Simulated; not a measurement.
# Run report: B2H4S2, single-point calculation

- system: B2H4S2, SMILES BSBS
- method: RKS LC-wPBE/def2-TZVPP

The geometry comes from this level: PBE0-D4/def2-TZVP.

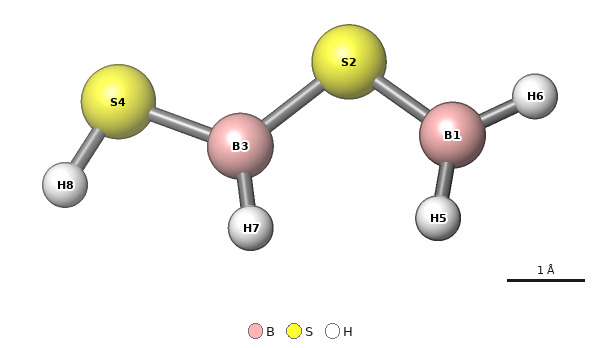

Fig. 1: The structure (ball-and-stick view, seen at a tilt; atoms are numbered from 1 in the order of the input). Bond lengths as drawn: B–H 1.19 Å, B–S 1.78 to 1.82 Å and H–S 1.34 Å.

Input file:
```yaml
crystal:
  periodic: [false, false, false]
  atoms:
    - {symbol: B, position_ang: [-0.346068, 1.761916, -0.711410]}
    - {symbol: S, position_ang: [-0.302453, 0.914303, 0.857663]}
    - {symbol: B, position_ang: [0.158429, -0.775839, 0.382141]}
    - {symbol: S, position_ang: [0.316335, -1.981910, 1.681771]}
    - {symbol: H, position_ang: [-0.100173, 1.182691, -1.722072]}
    - {symbol: H, position_ang: [-0.630726, 2.918993, -0.683831]}
    - {symbol: H, position_ang: [0.346089, -1.058537, -0.756978]}
    - {symbol: H, position_ang: [0.650668, -3.018816, 0.896816]}
basis:
  gaussian: {orbitals: def2-TZVPP}
hamiltonian: {xc: {name: LC-wPBE}}
output: {orbitals: {seedname: orbitals}}
```

Run on 2 threads of Intel Xeon @ 3.00GHz, 15 GiB of memory available, shared host.

Launch command:
```bash
dft run in.yaml --threads 2 --pin off --events-out ev --progress --plain --max-ram 4352MiB
```

The program's output:
```
Functional definition: LC-wPBE
  name "LC-wPBE"
  cite "Vydrov & Scuseria, J. Chem. Phys. 125, 234109 (2006) doi:10.1063/1.2409292"
  cite "Heyd & Scuseria, J. Chem. Phys. 120, 7274 (2004) doi:10.1063/1.1668634"
  cite "Ernzerhof & Perdew, J. Chem. Phys. 109, 3313 (1998) doi:10.1063/1.476928"
  cite "Perdew, Burke & Ernzerhof, Phys. Rev. Lett. 77, 3865 (1996) doi:10.1103/PhysRevLett.77.3865"
  parent pbe
  parameter omega = 0.4/bohr
  exchange = pbe_x_sr(omega) + exact_x_lr(omega)
  correlation = pbe_c
1142 factors; their error is unknown
372 factors; integrals over basis functions are off by at most 2.7e-5 eV
mean field evaluation 1: about -23082.7957 eV, gradient 1.5e1 eV
mean field evaluation 2: about -23083.5681 eV, gradient 5.9e0 eV
mean field evaluation 4: about -23083.6603 eV, gradient 3.7e-1 eV
mean field evaluation 8: about -23083.6451 eV, gradient 3.4e-1 eV
mean field evaluation 16: about -23083.6452 eV, gradient 2.6e-5 eV
mean field -23083.64524059 eV, -848.3083159351 hartree, gradient 2.7e-5 eV, S^2 0.000000; 0 other end points of the search recorded, 0 dependent functions left out
reference -23083.64524060 eV, -848.3083159354 hartree; 23, 23 occupied and 179, 179 virtual orbitals, 1142 factors
Total energy: -23083.64524060 eV, -848.3083159354 hartree
```

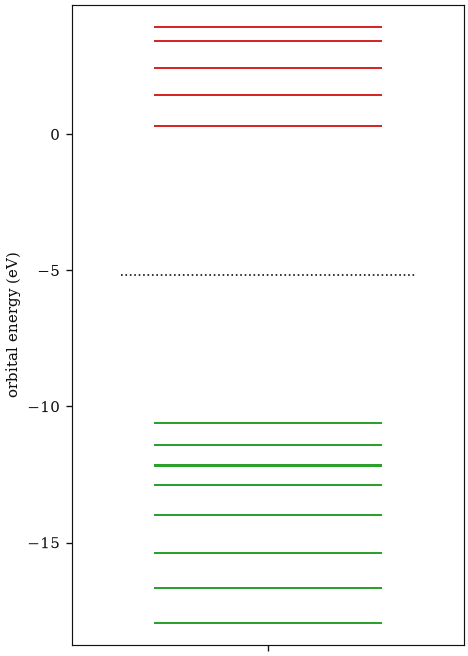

Fig. 2: Orbital energies near the frontier; the dotted line parts filled from empty levels, and levels within 0.02 eV of each other stand side by side. Highest filled −10.59 eV, lowest empty 0.28 eV, 10.87 eV apart.

Key numbers:

- outcome: converged
- total energy: −23083.6452 eV
- SCF solution under orbital rotations: stable
- HOMO: −10.59 eV
- LUMO: 0.28 eV
- wall time: 2.5 s (CPU time 4.6 s)
- peak memory: 0.38 GiB
